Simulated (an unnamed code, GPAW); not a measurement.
# Polarisability and absorbance of two-dimensional SiSe2 (model structure), part 2 of 2

Wanted: the polarisability per area and the absorbance of a SiSe2 (model structure) sheet. The cell was made here by substitution or stacking, whether or not such a phase is known. The cell is first relaxed with the unnamed code.

GPAW 26.7.0; DFT, PBE, plane-wave PAW (GPAW data sets), scalar-relativistic, RPA, optical limit.

So far: Starting point; Relaxation.

### 3. Ground state

First the ground state: is it a metal or has it a gap?

This step: DFT, PBE, plane-wave PAW (GPAW data sets), scalar-relativistic, ground state (GPAW 26.7.0).

The cell differs from the one that the last finished run ended in (c 29.505 → 19.056 Å).

The input, gs.py:

```python
from ase import Atoms
from ase.dft.bandgap import bandgap
from gpaw import GPAW, PW, FermiDirac

atoms = Atoms(['Se', 'Se', 'Si'],
              cell=[[3.509725555328, 0.000000002864, 0.000000000000],
                    [-1.754862780145, 3.039511489793, 0.000000000000],
                    [0.000000000000, 0.000000000000, 19.055728000000]],
              scaled_positions=[[0.333333333333, 0.666666666667, 0.424672191700],
                                [0.666666666667, 0.333333333333, 0.575327808300],
                                [0.000000000000, 1.000000000000, 0.500000000000]],
              pbc=[True, True, False])
atoms.calc = GPAW(mode=PW(500), xc='PBE', kpts={'size': (7, 7, 1), 'gamma': True},
                  occupations=FermiDirac(0.05), maxiter=150, txt='gs.txt')
print('energy (eV)', atoms.get_potential_energy())
print('Fermi level (eV)', atoms.calc.get_fermi_level())
print('valence electrons', atoms.calc.get_number_of_electrons())
print('gap (eV)', bandgap(atoms.calc, output=None)[0])
print('direct gap (eV)', bandgap(atoms.calc, direct=True, output=None)[0])
atoms.calc.write('gs.gpw')
```

Started as:

```
$ OMP_NUM_THREADS=1 python gs.py
```

Numbers of over 12 decimals in the logs are rounded to 6 here.

Log:

```text
__  _  _
 | _ |_)|_||  |
 |__||  | ||/\| - 26.7.0

Versions:
  Python: 3.12.14
  ASE:    3.29.0
  Numpy:  2.5.5
  Scipy:  1.18.1
  Libxc:  7.0.0

Input parameters:
  mode=PW(ecut=500.0),
  kpts=MonkhorstPack(size=(7, 7, 1), gamma=True),
  maxiter=150,
  occupations=Occupations(name='fermi-dirac', width=0.05, fixmagmom=False),
  xc=XC(name='PBE')

Diagonalizing LCAO Hamiltonian
Converting LCAO to pw mode

        Si      Se

            Se

Atoms  # Å, Bohr magnetons
|   | symbol |         x |        y |         z |    initial magnetic moments |
| 0 |     Se | -0.000000 | 2.026341 |  8.092438 | ( 0.0000,  0.0000,  0.0000) |
| 1 |     Se |  1.754863 | 1.013170 | 10.963290 | ( 0.0000,  0.0000,  0.0000) |
| 2 |     Si | -1.754863 | 3.039511 |  9.527864 | ( 0.0000,  0.0000,  0.0000) |

Unit cell  # Å
| periodic |         x |        y |         z |   lengths |     angles |
|      yes |  3.509726 | 0.000000 |  0.000000 |  3.509726 |  90.000000 |
|      yes | -1.754863 | 3.039511 |  0.000000 |  3.509726 |  90.000000 |
|       no |  0.000000 | 0.000000 | 19.055728 | 19.055728 | 120.000000 |

Number of symmetries: 12
Symmetry operations  # r_c * U_cc + t_c -> r_c
|    | kind |            matrix            |
|  0 |  σ   |  1, 1, 0,  0,-1, 0,  0, 0, 1 |
|  1 |  S6  |  1, 1, 0, -1, 0, 0,  0, 0,-1 |
|  2 |  E   |  1, 0, 0,  0, 1, 0,  0, 0, 1 |
|  3 |  C2  |  1, 0, 0, -1,-1, 0,  0, 0,-1 |
|  4 |  C2  |  0, 1, 0,  1, 0, 0,  0, 0,-1 |
|  5 |  C3  |  0, 1, 0, -1,-1, 0,  0, 0, 1 |
|  6 |  S6  |  0,-1, 0,  1, 1, 0,  0, 0,-1 |
|  7 |  σ   |  0,-1, 0, -1, 0, 0,  0, 0, 1 |
|  8 |  σ   | -1, 0, 0,  1, 1, 0,  0, 0, 1 |
|  9 |  i   | -1, 0, 0,  0,-1, 0,  0, 0,-1 |
| 10 |  C3  | -1,-1, 0,  1, 0, 0,  0, 0, 1 |
| 11 |  C2  | -1,-1, 0,  0, 1, 0,  0, 0,-1 |

BZ-sampling:
  Number of BZ points: 49
  Number of IBZ points: 8

  Monkhorst-Pack size: [7, 7, 1]
  Monkhorst-Pack shift: [0, 0, 0]

K-points  # in reciprocal-cell coordinates
|   |                                coordinates |     weight |
| 0 | (  0.00000000,   0.00000000,   0.00000000) | 0.02040816 |
| 1 | (  0.14285714,   0.00000000,   0.00000000) | 0.12244898 |
| 2 | (  0.28571429,  -0.14285714,   0.00000000) | 0.12244898 |
| 3 | (  0.28571429,   0.00000000,   0.00000000) | 0.12244898 |
| 4 | (  0.42857143,  -0.14285714,   0.00000000) | 0.24489796 |
| 5 | (  0.42857143,   0.00000000,   0.00000000) | 0.12244898 |
| 6 | (  0.42857143,   0.28571429,   0.00000000) | 0.12244898 |
| 7 | (  0.42857143,   0.42857143,   0.00000000) | 0.12244898 |

Plane wave coefficients: 5197
Cutoff: 500.0 eV

Spin-components: 1 (collinear spins)
Bands:           12
Projectors:      15
Spin-degeneracy: 2
Datatype:        complex128

Parallelization:
  kpt:    1
  domain: 1
  band:   1

Density:
  Valence electrons: 16.0
  Components: 1
  Grid points: [ 20  20 100]
  Charge: 0.0  # |e|

Potential:
  Grid points: [ 20  20 100]

species:
  Se:
    name:    Selenium
    id:
    Z:       34.0
    valence: 6
    core:    28
    charge:  0.0  # [|e|]
    compensation charges:
      type: gauss
      rc: 0.27  # [Å]
      lmax: 2
    cutoffs:
      filter: 1.77  # [Å]
      core: 2.67  # [Å]
    projectors
    | kind |    occ | energy [eV] | rcut [Å] |
    |   4s |  2.000 |     -17.277 |    0.847 |
    |   4p |  4.000 |      -6.512 |    1.005 |
    |    s |        |       9.935 |    0.847 |
    |    p |        |      20.699 |    1.005 |
    |    d |        |       0.000 |    0.847 |

    Using partial waves for Se as LCAO basis

  Si:
    name:    Silicon
    id:
    Z:       14.0
    valence: 4
    core:    10
    charge:  0.0  # [|e|]
    compensation charges:
      type: gauss
      rc: 0.33  # [Å]
      lmax: 2
    cutoffs:
      filter: 1.86  # [Å]
      core: 2.06  # [Å]
    projectors
    | kind |    occ | energy [eV] | rcut [Å] |
    |   3s |  2.000 |     -10.812 |    1.058 |
    |   3p |  2.000 |      -4.081 |    1.058 |
    |    s |        |      16.399 |    1.058 |
    |    p |        |      23.130 |    1.058 |
    |    d |        |       0.000 |    1.058 |

    Using partial waves for Si as LCAO basis

Reference energy: -140093.408511  # eV

eigensolver:
  PPCG
  Converge bands: occupied
  niter=2

density mixing:
  MSR1-Mixer
  Pratt-step length: 0.05
  Maximum mixing coefficient: 0.75
  Old densities: 10
  SVD Regularization: 0.005
  Good broyden scale: 1.0
  Trust region scale: 1.0
  Backstep threshold: 4.0
  History deletion threshold: 6.0
  Fourier metric: weight=20.0, sigma=0.015

occupation numbers:
  Fermi-Dirac:
    width: 0.0500  # eV

poisson solver:
  ecut: 4000.0  # eV

xc functional:
  name: PBE with 2 nearest neighbor stencil

convergence criteria:
- Maximum [total energy] change in last 3 cyles: 0.0005 eV / valence electron
- Maximum integral of absolute [dens]ity change: 0.0001 electrons / valence electron
- Maximum integral of absolute [eigenst]ate change: 4e-08 eV^2 / valence electron
maximum number of iterations: 150

SCF iterations
|iter     |      energy | eigst |  dens |
|iter:   1||  -13.406987 | -0.17 |       |
|iter:   2||  -13.408734 | -1.90 | -1.08 |
|iter:   3||  -13.351449 | -2.22 | -1.11 |
|iter:   4||  -13.354841 | -3.02 | -1.65 |
|iter:   5||  -13.355682c| -3.59 | -2.19 |
|iter:   6||  -13.355360c| -4.17 | -2.50 |
|iter:   7||  -13.355423c| -4.92 | -2.91 |
|iter:   8||  -13.355425c| -5.68 | -3.85 |
|iter:   9||  -13.355425c| -6.30 | -4.42c|
|iter:  10||  -13.355425c| -6.99 | -4.90c|
|iter:  11||  -13.355425c| -7.57c| -5.42c|

Converged in 11 steps
Energy contributions relative to reference atoms: (reference = -140093.408511)

Energy contributions:
  Kinetic:          17.364825
  Coulomb:         -15.558997
  Zero:             -0.075043
  External:          0.000000
  Xc:              -15.086017
  Entropy:          -0.000387
  Spinorbit:         0.000000
  ----------------------------
  Free energy:     -13.355619
  Extrapolated:    -13.355425

dipole moment: (-3.798910, -6.579905, 0.000128)  # |e|*Ang

Fermi level: -1.762
Eigenvalues  # (at kpt = [0.000, 0.000, 0.000])
| band index |      eig [eV] | occ [0-2] |
|          0 |       -16.962 |     2.000 |
|          1 |       -14.993 |     2.000 |
|          2 |        -8.026 |     2.000 |
|          3 |        -3.487 |     2.000 |
|          4 |        -2.588 |     2.000 |
|          5 |        -2.588 |     2.000 |
|          6 |        -2.399 |     2.000 |
|          7 |        -2.399 |     2.000 |
|          8 |         0.153 |     0.000 |
|          9 |         1.417 |     0.000 |
|         10 |         2.260 |     0.000 |
|         11 |         2.260 |     0.000 |

Gap: 0.611 eV
Transition (v -> c):
  (s=0, k=1, n=7, [0.14, 0.00, 0.00]) -> (s=0, k=5, n=8, [0.43, 0.00, 0.00])
Direct/indirect transitions are different
Direct gap: 1.177 eV
Transition at: (s=0, k=5, n=7, [0.43, 0.00, 0.00])
vacuum-level: 3.596  # V

--- standard output ---
energy (eV) -13.355425
Fermi level (eV) -1.761911
valence electrons 16.0
gap (eV) 0.611138
direct gap (eV) 1.176928
```

This step gave:

```
energy                 : -13.36 eV
Fermi energy           : -1.762 eV
gap on the k-mesh      : 0.6111 eV
direct gap on the mesh : 1.177 eV
electrons              : 16
```

There is a gap, 0.61 eV on this mesh (points off the mesh can give less), so no carriers' term is needed.

### 4. Bands for the response

The response needs many more empty bands than the density does.

This step: DFT, PBE, plane-wave PAW (GPAW data sets), scalar-relativistic, bands at fixed density (GPAW 26.7.0).

The input, nscf.py:

```python
from ase.dft.bandgap import bandgap
from gpaw import GPAW, FermiDirac

calc = GPAW('gs.gpw').fixed_density(kpts={'size': (18, 18, 1), 'gamma': True}, nbands=50, convergence={'bands': 44},
                                    occupations=FermiDirac(0.001), txt='nscf.txt')
print('gap (eV)', bandgap(calc, output=None)[0])
print('direct gap (eV)', bandgap(calc, direct=True, output=None)[0])
print('top band over the Fermi level (eV)', min(calc.get_eigenvalues(kpt=k)[43] for k in range(len(calc.get_ibz_k_points()))) - calc.get_fermi_level())
calc.write('full.gpw', mode='all')
```

Started as:

```
$ OMP_NUM_THREADS=1 python nscf.py
```

Log:

```text
Diagonalizing LCAO Hamiltonian
Converting LCAO to pw mode
convergence criteria:
- Maximum integral of absolute [eigenst]ate change: 4e-08 eV^2 / valence electron
maximum number of iterations: 150

SCF iterations
|iter     |      energy | eigst |  dens |
|iter:   1||             | +3.69 |       |
|iter:   2||             | +2.28 |       |
|iter:   3||             | +1.25 |       |
|iter:   4||             | +0.15 |       |
|iter:   5||             | -0.88 |       |
|iter:   6||             | -1.75 |       |
|iter:   7||             | -2.61 |       |
|iter:   8||             | -3.34 |       |
|iter:   9||             | -4.06 |       |
|iter:  10||             | -4.63 |       |
|iter:  11||             | -5.10 |       |
|iter:  12||             | -5.47 |       |
|iter:  13||             | -5.79 |       |
|iter:  14||             | -6.04 |       |
|iter:  15||             | -6.36 |       |
|iter:  16||             | -6.69 |       |
|iter:  17||             | -7.03 |       |
|iter:  18||             | -7.40 |       |
|iter:  19||             | -7.74c|       |
SCF steps: 19
  __  _  _
 | _ |_)|_||  |
 |__||  | ||/\| - 26.7.0

Versions:
  Python: 3.12.14
  ASE:    3.29.0
  Numpy:  2.5.5
  Scipy:  1.18.1
  Libxc:  7.0.0

Input parameters:
  mode=PW(ecut=500.0),
  convergence={'bands': 44},
  gpts=array([ 20,  20, 100]),
  kpts=MonkhorstPack(size=(18, 18, 1), gamma=True),
  maxiter=150,
  nbands=50,
  occupations=Occupations(name='fermi-dirac', width=0.001, fixmagmom=False),
  parallel={},
  xc=XC(name='PBE')

--- standard output ---
gap (eV) 0.493257
direct gap (eV) 1.088465
top band over the Fermi level (eV) 18.250241
```

Read-outs, printed or worked out from the files:

| Property | Result |
| --- | --- |
| gap on the k-mesh | 0.4933 eV |
| direct gap on the mesh | 1.088 eV |

### 5. Dielectric function, RPA

Transitions between filled and empty bands, summed over the zone, give the optical response, so mesh, band count and broadening shape it.

The induced potential is part of this response.

This step: DFT, PBE, plane-wave PAW (GPAW data sets), scalar-relativistic, RPA, optical limit (GPAW 26.7.0).

The input, df.py:

```python
from gpaw.response.df import DielectricFunction

df = DielectricFunction('full.gpw', frequencies={'type': 'nonlinear', 'domega0': 0.03, 'omega2': 8},
                        ecut=60,
                        eta=0.2,
                        nbands=44,
                        truncation='2D',
                        txt='df.txt')
for direction in ['x', 'z']:
    df.get_polarizability(xc='RPA', direction=direction, filename=f'df_{direction}.csv')
```

Started as:

```
$ OMP_NUM_THREADS=1 python df.py
```

Log:

```text
Using integrator: PointIntegrator
NonLinearFrequencyDescriptor(from 0.000 to 36.497 eV, 422 points)
Nonperiodic BCs:  [False False  True]
Using integrator: PointIntegrator
NonLinearFrequencyDescriptor(from 0.000 to 36.497 eV, 422 points)
Nonperiodic BCs:  [False False  True]

Calculating chi0 body with:
    Ground state adapter containing:
    Number of spins: 1
    Number of kpoints: 324
    Number of irreducible kpoints: 37
    Number of completely occupied states: 8
    Number of partially occupied states: 8

    Linear response parametrization:
    q_c: [0.0, 0.0, 0.0]
    Number of frequency points: 422
    Planewave cutoff: 60.0
    Number of bands: 44
    Number of planewaves: 217
    Broadening (eta): 0.2

Integrating chi0 body.

Symmetries of q_c:
    Direct symmetries (Uq -> q): 12
    Indirect symmetries (TUq -> q): 0
In total 12 allowed symmetries.

37 groups of equivalent kpoints. 88.580247% reduction.

Integral kind: spectral function

Calculating chi0 optical extensions with:
    Ground state adapter containing:
    Number of spins: 1
    Number of kpoints: 324
    Number of irreducible kpoints: 37
    Number of completely occupied states: 8
    Number of partially occupied states: 8

    Linear response parametrization:
    Number of frequency points: 422
    Planewave cutoff: 60.0
    Number of bands: 44
    Number of planewaves: 217
    Broadening (eta): 0.2
Integrating chi0 head and wings.

Symmetries of q_c:
    Direct symmetries (Uq -> q): 12
    Indirect symmetries (TUq -> q): 0
In total 12 allowed symmetries.

37 groups of equivalent kpoints. 88.580247% reduction.

Integral kind: spectral function wings
```

This step gave:

| Property | Result |
| --- | --- |
| static polarisability along x | 4.487 Å |

Sum at mesh points, not converged in k; values under the direct gap are tails of Lorentzian lines. Absorbance of the free sheet, E ∥ x against photon energy; read off at these points:

```tsv
photon energy (eV)	absorbance of the free sheet, E ∥ x (%)
0.0	0
1.0	0.171
2.0	1.53
3.0	5.05
4.0	15.4
5.0	17.8
5.2	18.5
6.0	15.4
6.8	15.9
7.0	14.0
8.0	10.6
9.0	8.21
10.0	5.65
11.0	4.71
12.0	4.53
13.0	4.20
14.0	3.79
```

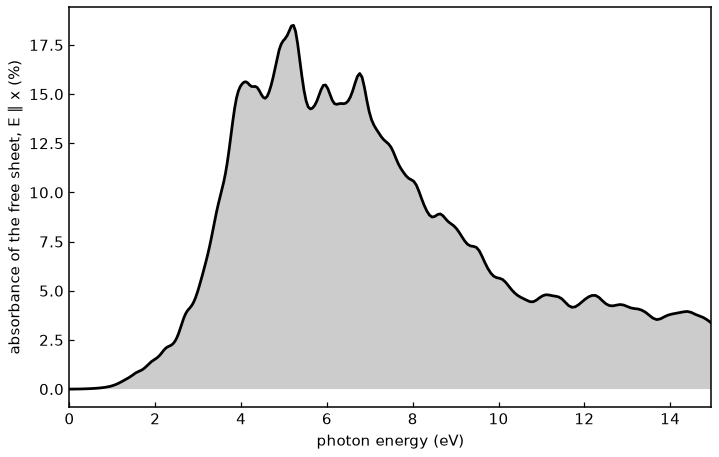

Absorbance of the free sheet, E ∥ x against photon energy.

Sum at mesh points, not converged in k; values under the direct gap are tails of Lorentzian lines. The Im polarisability per area by photon energy; read off at these points:

```tsv
photon energy (eV)	E ∥ x (Å)	E ∥ z (Å)
0.0	0	0
1.0	0.268	6.7e-4
2.0	1.22	0.00159
3.0	2.79	0.00328
4.0	7.25	0.0101
5.0	6.86	0.0132
5.2	6.94	0.0176
6.0	4.79	0.0441
7.0	3.69	0.0603
8.0	2.34	0.0819
9.0	1.57	0.109
10.0	0.943	0.104
11.0	0.706	0.164
12.0	0.623	0.147
13.0	0.531	0.176
14.0	0.443	0.187
```

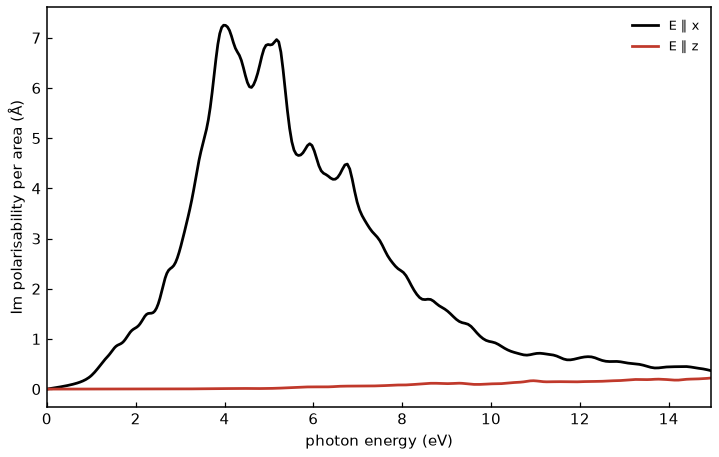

Im polarisability per area, plotted against photon energy.

The absorbance of the free sheet, E ∥ x has its highest peak at 5.22 eV. 

### 6. Summary of results

```yaml
static_polarisability_along_x: 4.49 Å
```

**Reading.** At this level (PBE, RPA) the SiSe2 sheet has a static in-plane polarisability of 4.49 Å and absorbs 2.1 % of green light at normal incidence. On the mesh the gap is 0.49 eV and the least direct gap 1.09 eV, so on this mesh the band edges lie at different points. Excitons and phonon-assisted transitions are missing; PBE gaps are as a rule too small, which pulls the onset down and the polarisability up. GPAW gives the polarisability directly, with the Coulomb interaction cut off across the sheet. The sum runs over mesh points 0.11 Å⁻¹ apart with no interpolation, so peaks are partly noise of the mesh; over so small a direct gap single mesh points weigh heavily, so ε∞, n and their changes from run to run can be far off.

[Machine, clock and banner lines and Python warnings are left out of the logs.]

[Logs are printed without paths, hosts, clocks, repeated set-up lines and the standing remarks that a program may print on its own settings, such as how far it seeks lower states.]

[Hosts, paths, dates, database ids (printed as entryN), source tags and the programs' standing remarks are cut or masked in the printed files.]
